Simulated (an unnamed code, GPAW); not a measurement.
# Al2SeS (model structure): second-harmonic generation and kin

Aim: the second-order susceptibility of Al2SeS (model structure), which has no centre of inversion. The structure is a model built here, which may or may not match a known phase. The cell is first relaxed with the unnamed code.

Calculated with GPAW 26.7.0; DFT, revPBE, plane-wave PAW (GPAW data sets), scalar-relativistic, independent-particle second-harmonic generation.

## Step 1: The structure

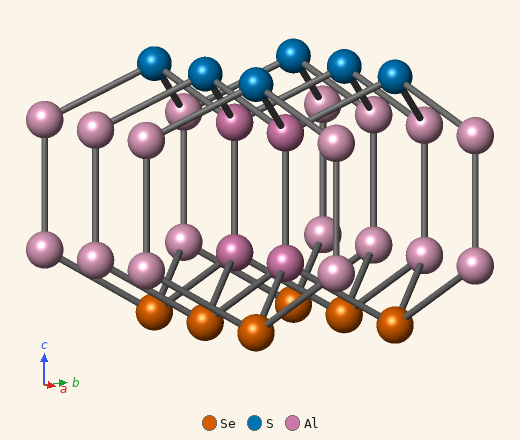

The starting structure, seen from the side, with the c axis up (selenium orange, sulfur blue, aluminium pink). 2×1×1 cells are drawn. Some periodic images of atoms are drawn too.

The cell holds 4 atoms: 1 Se, 1 S and 2 Al. Its edges and angles: a = 3.713 Å, b = 3.713 Å, c = 33.190 Å, α = 90.0°, β = 90.0°, γ = 120.0°. All Ga replaced by Al in a single layer of Ga2SeS. Vacuum lies along c. The height across the vacuum is the one that the program set for its solve, not the one typed.

## Step 2: Relaxation

Spectra hang on bond lengths, so the cell is first brought to its minimum.

This step: DFT, revPBE, plane-wave PAW, default files, scalar-relativistic, relaxation (unnamed code).

Contents of input.yaml:

```yaml
crystal:
  lattice:
    - [3.7128898814, 0.0, 0.0]
    - [-1.8564449407, 3.2154569588, 0.0]
    - [0.0, 0.0, 20.71316188]
  atoms:
    - { symbol: Se, position: [0.0, 0.0, 0.3866645] }
    - { symbol: S, position: [0.0, 0.0, 0.6133355] }
    - { symbol: Al, position: [0.6666666667, 0.3333333333, 0.56370333] }
    - { symbol: Al, position: [0.6666666667, 0.3333333333, 0.44477036] }
  periodic: [true, true, false]
kpoints:
  mp_grid: { grid: [7, 7, 1] }
scf:
  occupations: { method: fermi_dirac, width: 0.05 }
hamiltonian:
  xc: revpbe
output:
  forces: true
  stress: true
  write_density: true
  write_potential: true
  elf: true
  volumetric_format: npy
relax:
  f_tol: 0.02
  max_steps: 50
  cell: {}
```

Launch:

```console
dft run input.yaml --threads 1 --pin off --max-ram 4096MiB --backend cpu --events-out ev --progress --plain --runs-dir out
```

Numbers of over 12 decimals in the logs are rounded to 6 here.

What it wrote:

```text
[...]
cell:  # Å, volume = 394.9142 Å³
    - [3.706649, 0.0, 0]
    - [-1.853325, 3.210052, 0]
    - [0, 0, 33.190146]
  atoms:
    - { symbol: Se, position: [2.312964634420331e-17, 4.6259292714256025e-18, 0.239171] }
    - { symbol: S, position: [2.312964634420331e-17, 4.6259292714256025e-18, 0.384686] }
    - { symbol: Al, position: [0.666667, 0.333333, 0.354010] }
    - { symbol: Al, position: [0.666667, 0.333333, 0.275572] }
[key lines of the parts left out:]
SCF converged after 7 iterations
Free energy (F): -7460.423369 eV
Fermi energy:    -4.838651 eV
P = ½ c Tr σ = 0.0033 N/m
```

Run time: 29 s. Hardware: 1 thread of Arm Neoverse V2, shared host; peak memory 0.48 GiB.

With the open boundary the program solves in a cell lengthened to 33.2 Å along the normal; volumes below are of that cell.

Step by step:

| step | energy less that of the first step (eV) | largest force component (eV/Å) | volume (Å³) |
| --- | --- | --- | --- |
| 1 | 0.0000 | 1.0555 | 396.25 |
| 2 | -0.0642 | 0.0267 | 396.21 |
| 3 | -0.0644 | 0.0075 | 395.51 |
| 4 | -0.0644 | 0.0038 | 394.91 |
| 5* | -0.0644 | 0.0038 | 394.91 |

Relaxation steps marked * repeat the geometry before them on a plane-wave basis chosen anew for their cell, so energy and pressure can jump there.

The run keeps the 6 symmetry operations that it works with, so distortions that break them were not tested.

| cell as run | before | after | change |
| --- | --- | --- | --- |
| a (Å) | 3.713 | 3.707 | -0.2 % |
| b (Å) | 3.713 | 3.707 | -0.2 % |

The atoms that moved most (Å, along periodic axes as changes of fractional coordinates times the final cell, across vacuum about the mean position):

| atom | dx | dy | dz | length |
| --- | --- | --- | --- | --- |
| Al3 | 0.000 | 0.000 | 0.074 | 0.074 |
| Se1 | 0.000 | 0.000 | -0.071 | 0.071 |
| Al4 | 0.000 | 0.000 | -0.066 | 0.066 |
| S2 | 0.000 | 0.000 | 0.064 | 0.064 |

Final coordinates:

```cif
data_structure
_symmetry_space_group_name_H-M 'P 1'
_symmetry_Int_Tables_number 1
_cell_length_a 3.7066
_cell_length_b 3.7066
_cell_length_c 33.1901
_cell_angle_alpha 90.000
_cell_angle_beta 90.000
_cell_angle_gamma 120.000
_cell_volume 394.91
loop_
_atom_site_label
_atom_site_type_symbol
_atom_site_fract_x
_atom_site_fract_y
_atom_site_fract_z
_atom_site_occupancy
Se1 Se 0.00000 0.00000 0.23917 1
S2 S 0.00000 0.00000 0.38469 1
Al3 Al 0.66667 0.33333 0.35401 1
Al4 Al 0.66667 0.33333 0.27557 1
```

The relaxation ends with a largest force component of 0.0038 eV/Å.

## Step 3: Ground state

The self-consistent density comes first; it also tells whether there is a gap, which decides the occupations and the need for a Drude term.

This step: DFT, revPBE, plane-wave PAW (GPAW data sets), scalar-relativistic, ground state (GPAW 26.7.0).

The cell differs from the one that the last finished run ended in (c 33.190 → 20.713 Å).

Contents of gs.py:

```python
from ase import Atoms
from ase.dft.bandgap import bandgap
from gpaw import GPAW, PW, FermiDirac

atoms = Atoms(['Se', 'S', 'Al', 'Al'],
              cell=[[3.706649019716, 0.000000000029, 0.000000000000],
                    [-1.853324509883, 3.210052213972, 0.000000000000],
                    [0.000000000000, 0.000000000000, 20.713161880000]],
              scaled_positions=[[0.000000000000, 0.000000000000, 0.383415299900],
                                [0.000000000000, 0.000000000000, 0.616584700100],
                                [0.666666666667, 0.333333333333, 0.567429859100],
                                [0.666666666667, 0.333333333333, 0.441743042900]],
              pbc=[True, True, False])
atoms.calc = GPAW(mode=PW(450), xc='revPBE', kpts={'size': (7, 7, 1), 'gamma': True},
                  occupations=FermiDirac(0.05), maxiter=150, txt='gs.txt')
print('energy (eV)', atoms.get_potential_energy())
print('Fermi level (eV)', atoms.calc.get_fermi_level())
print('valence electrons', atoms.calc.get_number_of_electrons())
print('gap (eV)', bandgap(atoms.calc, output=None)[0])
print('direct gap (eV)', bandgap(atoms.calc, direct=True, output=None)[0])
atoms.calc.write('gs.gpw')
```

Launch:

```console
OMP_NUM_THREADS=1 python gs.py
```

What it wrote:

```text
__  _  _
 | _ |_)|_||  |
 |__||  | ||/\| - 26.7.0

Versions:
  Python: 3.12.14
  ASE:    3.29.0
  Numpy:  2.5.5
  Scipy:  1.18.1
  Libxc:  7.0.0

Input parameters:
  mode=PW(ecut=450.000000),
  kpts=MonkhorstPack(size=(7, 7, 1), gamma=True),
  maxiter=150,
  occupations=Occupations(name='fermi-dirac', width=0.05, fixmagmom=False),
  xc=XC(name='revPBE')

Diagonalizing LCAO Hamiltonian
Converting LCAO to pw mode

[...]
|         13 |         3.085 |     0.000 |
|         14 |         3.155 |     0.000 |

Gap: 2.138 eV
Transition (v -> c):
  (s=0, k=2, n=8, [0.29, -0.14, 0.00]) -> (s=0, k=5, n=9, [0.43, 0.00, 0.00])
Direct/indirect transitions are different
Direct gap: 2.814 eV
Transition at: (s=0, k=5, n=8, [0.43, 0.00, 0.00])
vacuum-level: 3.631  # V

--- standard output ---
energy (eV) -17.270503
Fermi level (eV) -1.213208
valence electrons 18.0
gap (eV) 2.137539
direct gap (eV) 2.814053
[key lines of the parts left out:]
Converged in 11 steps
Free energy:     -17.270503
dipole moment: (-9.630577, -23.902610, -0.007207)  # |e|*Ang
```

This step gave:

* energy: -17.27 eV
* Fermi energy: -1.213 eV
* gap on the k-mesh: 2.138 eV
* direct gap on the mesh: 2.814 eV
* electrons: 18

There is a gap, 2.14 eV on this mesh (points off the mesh can give less).

## Step 4: Momentum matrix elements

Second-order sums need momentum matrix elements between all pairs of bands on a mesh that isn't folded by the point group.

This step: DFT, revPBE, plane-wave PAW (GPAW data sets), scalar-relativistic, bands at fixed density, momentum matrix elements (GPAW 26.7.0).

Contents of nlo.py:

```python
from ase.dft.bandgap import bandgap
from gpaw import GPAW, FermiDirac
from gpaw.nlopt.matrixel import make_nlodata

calc = GPAW('gs.gpw').fixed_density(kpts={'size': (18, 18, 1), 'gamma': True}, nbands=31, convergence={'bands': 25},
                                    occupations=FermiDirac(0.001), symmetry={'point_group': False, 'time_reversal': True}, txt='nlo.txt')
print('gap (eV)', bandgap(calc, output=None)[0])
print('direct gap (eV)', bandgap(calc, direct=True, output=None)[0])
print('top band over the Fermi level (eV)', min(calc.get_eigenvalues(kpt=k)[24] for k in range(len(calc.get_ibz_k_points()))) - calc.get_fermi_level())
calc.write('nlo.gpw', mode='all')
make_nlodata('nlo.gpw', ni=0, nf=25).write('mml.npz')
```

Launch:

```console
OMP_NUM_THREADS=1 python nlo.py
```

What it wrote:

```text
Diagonalizing LCAO Hamiltonian
Converting LCAO to pw mode
convergence criteria:
- Maximum integral of absolute [eigenst]ate change: 4e-08 eV^2 / valence electron
maximum number of iterations: 150

SCF iterations
|iter     |      energy | eigst |  dens |
|iter:   1||             | +2.01 |       |
|iter:   2||             | +1.23 |       |
|iter:   3||             | +0.45 |       |
[...]
|iter:  10||             | -6.59 |       |
|iter:  11||             | -7.32 |       |
|iter:  12||             | -7.69c|       |
SCF steps: 12
  __  _  _
 | _ |_)|_||  |
[...]
Python: 3.12.14
  ASE:    3.29.0
  Numpy:  2.5.5
  Scipy:  1.18.1
  Libxc:  7.0.0

Input parameters:
  mode=PW(ecut=450.000000),
  convergence={'bands': 25},
  gpts=array([ 20,  20, 105]),
  kpts=MonkhorstPack(size=(18, 18, 1), gamma=True),
  maxiter=150,
  nbands=31,
  occupations=Occupations(name='fermi-dirac', width=0.001, fixmagmom=False),
  parallel={},
  symmetry=Symmetry(point_group=False),
  xc=XC(name='revPBE')

--- standard output ---
gap (eV) 2.060252
direct gap (eV) 2.727514
top band over the Fermi level (eV) 8.822081
Calculating momentum matrix elements for spin channel 0.
```

This step gave:

* direct gap on the mesh: 2.728 eV

## Step 5: Second-harmonic generation

χ(2) couples two photons to one and vanishes in a crystal with a centre of inversion.

This step: DFT, revPBE, plane-wave PAW (GPAW data sets), scalar-relativistic, independent-particle second-harmonic generation (GPAW 26.7.0).

Contents of shg.py:

```python
import numpy as np
from gpaw.mpi import world
from gpaw.nlopt.basic import NLOData
from gpaw.nlopt.shg import get_shg

nlodata = NLOData.load('mml.npz', comm=world)
w = np.linspace(0.05, 6, 121)
for pol in ['xxy', 'xxz', 'zxx', 'zzz']:
    x = get_shg(nlodata, freqs=w, eta=0.1, pol=pol, eshift=1.0, gauge='lg', out_name=f'shg_{pol}.npy')
    np.savetxt(f'shg_{pol}.txt', np.c_[w, x[1].real * 1e12, x[1].imag * 1e12], fmt='%.5g', header='eV, Re and Im chi(2) in pm/V')
```

Launch:

```console
OMP_NUM_THREADS=1 python shg.py
```

What it wrote:

```text

--- standard output ---
Calculating SHG spectrum (in 1 cores).
Calculation in the lg gauge for element xxy.

Calculating SHG spectrum (in 1 cores).
Calculation in the lg gauge for element xxz.

Calculating SHG spectrum (in 1 cores).
Calculation in the lg gauge for element zxx.

Calculating SHG spectrum (in 1 cores).
Calculation in the lg gauge for element zzz.
```

Numbers from this step:

```
largest chi(2) component at low energy : 18.02 nm pm/V
largest chi(2) at a resonance          : 164.9 nm pm/V
```

|χ(2)(−2ω;ω,ω)| against pump photon energy; values in nm pm/V:

| pump photon energy (eV) | xxy | xxz | zxx | zzz |
| --- | --- | --- | --- | --- |
| 1 | 24.1 | 3.58 | 6.25 | 5.07 |
| 2 | 111 | 17.9 | 17.5 | 22.7 |
| 3 | 160 | 19.2 | 45.6 | 30.1 |
| 4 | 53.0 | 26.0 | 145 | 41.7 |
| 5 | 44.5 | 21.4 | 35.2 | 9.65 |
| 6 | 19.2 | 10.3 | 26.9 | 61.4 |

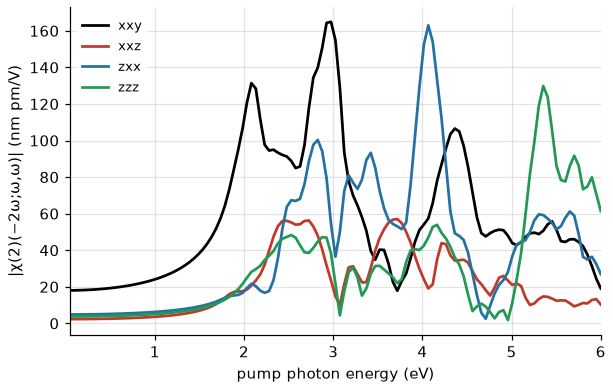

|χ(2)(−2ω;ω,ω)| against pump photon energy.

## Step 6: Shift current

Without inversion, absorption moves charge within the cell, which gives a direct current under uniform light.

This step: DFT, revPBE, plane-wave PAW (GPAW data sets), scalar-relativistic, independent-particle shift current (GPAW 26.7.0).

Contents of shift.py:

```python
import numpy as np
from ase.units import Ha
from gpaw.mpi import world
from gpaw.nlopt.basic import NLOData
from gpaw.nlopt.shift import get_shift

nlodata = NLOData.load('mml.npz', comm=world)
w = np.linspace(0.0, 8, 121)
for pol in ['xxy', 'xxz', 'zxx', 'zzz']:
    x = get_shift(nlodata, freqs=w, eta=0.1, pol=pol, eshift=1.0 / Ha, Etol=0.01, out_name=f'shift_{pol}.npy')
    np.savetxt(f'shift_{pol}.txt', np.c_[w, x[1].real * 1e6], fmt='%.5g', header='eV, sigma in uA/V^2')
```

Launch:

```console
OMP_NUM_THREADS=1 python shift.py
```

What it wrote:

```text

--- standard output ---
Calculating shift current (in 1 cores).
Calculation for element xxy.

Calculating shift current (in 1 cores).
Calculation for element xxz.

Calculating shift current (in 1 cores).
Calculation for element zxx.

Calculating shift current (in 1 cores).
Calculation for element zzz.
```

Read-outs, printed or worked out from the files:

```
largest shift conductivity in size : 29.51 nm uA/V²
```

The shift-current conductivity by photon energy; values in nm uA/V²:

| photon energy (eV) | xxy | xxz | zxx | zzz |
| --- | --- | --- | --- | --- |
| 0.0 | 0 | 0 | 0 | 0 |
| 0.5 | 0.0158 | -0.00206 | 0.00868 | 0.00263 |
| 1.0 | 0.0335 | -0.00458 | 0.0186 | 0.00579 |
| 1.5 | 0.0554 | -0.00825 | 0.0318 | 0.0102 |
| 2.0 | 0.0860 | -0.0143 | 0.0515 | 0.0173 |
| 2.5 | 0.135 | -0.0252 | 0.0865 | 0.0301 |
| 3.0 | 0.230 | -0.0472 | 0.166 | 0.0567 |
| 3.5 | 0.460 | -0.0739 | 0.540 | 0.125 |
| 4.0 | 3.03 | -0.949 | 3.31 | 0.595 |
| 4.5 | 7.54 | -1.85 | 4.74 | 4.03 |
| 5.0 | 7.33 | -13.7 | 10.3 | 6.61 |
| 5.5 | 8.12 | -2.89 | 3.20 | 7.36 |
| 6.0 | 17.9 | 4.87 | 19.0 | 4.09 |
| 6.5 | -2.45 | -3.32 | -0.145 | -15.1 |
| 7.0 | 25.9 | 1.99 | -0.532 | -1.41 |
| 7.5 | 15.4 | 23.6 | 6.27 | -19.0 |
| 8.0 | 7.92 | 22.0 | -13.7 | 0.433 |

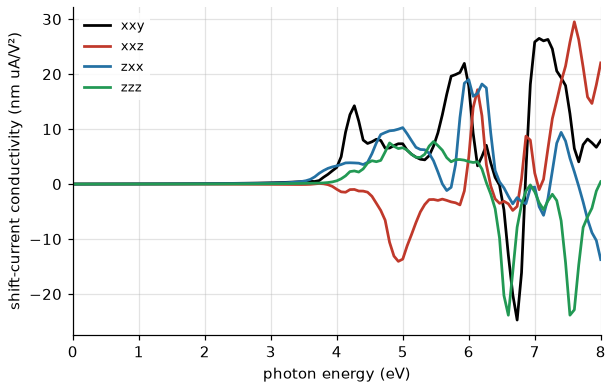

Shift-current conductivity, plotted against photon energy.

## Step 7: Broadening in the shift current, 0.2 eV

Only the lines' width or shape changes, not the transitions.

Contents of shift.py:

```python
import numpy as np
from ase.units import Ha
from gpaw.mpi import world
from gpaw.nlopt.basic import NLOData
from gpaw.nlopt.shift import get_shift

nlodata = NLOData.load('mml.npz', comm=world)
w = np.linspace(0.0, 8, 121)
for pol in ['xxy', 'xxz']:
    x = get_shift(nlodata, freqs=w, eta=0.2, pol=pol, eshift=1.0 / Ha, Etol=0.01, out_name=f'shift_{pol}.npy')
    np.savetxt(f'shift_{pol}.txt', np.c_[w, x[1].real * 1e6], fmt='%.5g', header='eV, sigma in uA/V^2')
```

Launch:

```console
OMP_NUM_THREADS=1 python shift.py
```

What it wrote:

```text

--- standard output ---
Calculating shift current (in 1 cores).
Calculation for element xxy.

Calculating shift current (in 1 cores).
Calculation for element xxz.
```

Numbers from this step:

- largest shift conductivity in size: 20.70 nm uA/V²

The shift-current conductivity by photon energy; values in nm uA/V²:

| photon energy (eV) | xxy | xxz |
| --- | --- | --- |
| 0.0 | 0 | 0 |
| 0.5 | 0.0316 | -0.00410 |
| 1.0 | 0.0668 | -0.00913 |
| 1.5 | 0.110 | -0.0164 |
| 2.0 | 0.171 | -0.0283 |
| 2.5 | 0.269 | -0.0501 |
| 3.0 | 0.455 | -0.0935 |
| 3.5 | 0.935 | -0.173 |
| 4.0 | 4.40 | -0.947 |
| 4.5 | 7.71 | -2.71 |
| 5.0 | 6.72 | -9.61 |
| 5.5 | 8.96 | -2.90 |
| 6.0 | 12.9 | 4.03 |
| 6.5 | -1.75 | -0.957 |
| 7.0 | 15.7 | 4.05 |
| 7.5 | 13.4 | 18.9 |
| 8.0 | 9.05 | 17.1 |

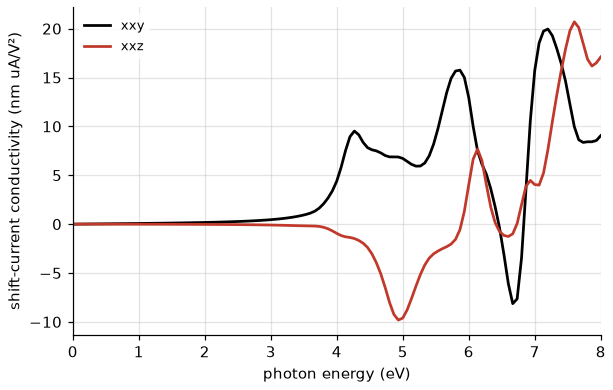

Shift-current conductivity against photon energy.

## Step 8: What came out

```
largest chi(2) component at low energy (second-harmonic generation, xxy, scissors 1 eV)     : 18.0 nm pm/V
largest shift conductivity in size (shift current, scissors 1 eV)                           : 29.5 nm uA/V²
largest shift conductivity in size (broadening in the shift current, 0.2 eV, scissors 1 eV) : 20.7 nm uA/V²
```

**Reading.** The largest component at low energy is 18.0 nm pm/V with a scissors shift of 1 eV; the highest resonance of the components run reaches 165 nm pm/V on the program's fine grid, a height that hangs on mesh and broadening. Heights and fine structure depend on the k-mesh and the broadening typed. These are independent-particle sums without local fields or excitons; the scissors shift is typed, and χ(2) falls as the gap grows. The scripts print values over the cell's volume; the tables give them times the cell height, 2.07 nm. Far below the gap xxz and zxx should agree (Kleinman symmetry); they don't here, so these values are doubtful.

[Machine, clock and banner lines and Python warnings are left out of the logs.]

[Logs are printed without paths, hosts, clocks, repeated set-up lines and the standing remarks that a program may print on its own settings, such as how far it seeks lower states.]

[Hosts, paths, dates, database ids (printed as entryN), source tags and the programs' standing remarks are cut or masked in the printed files.]
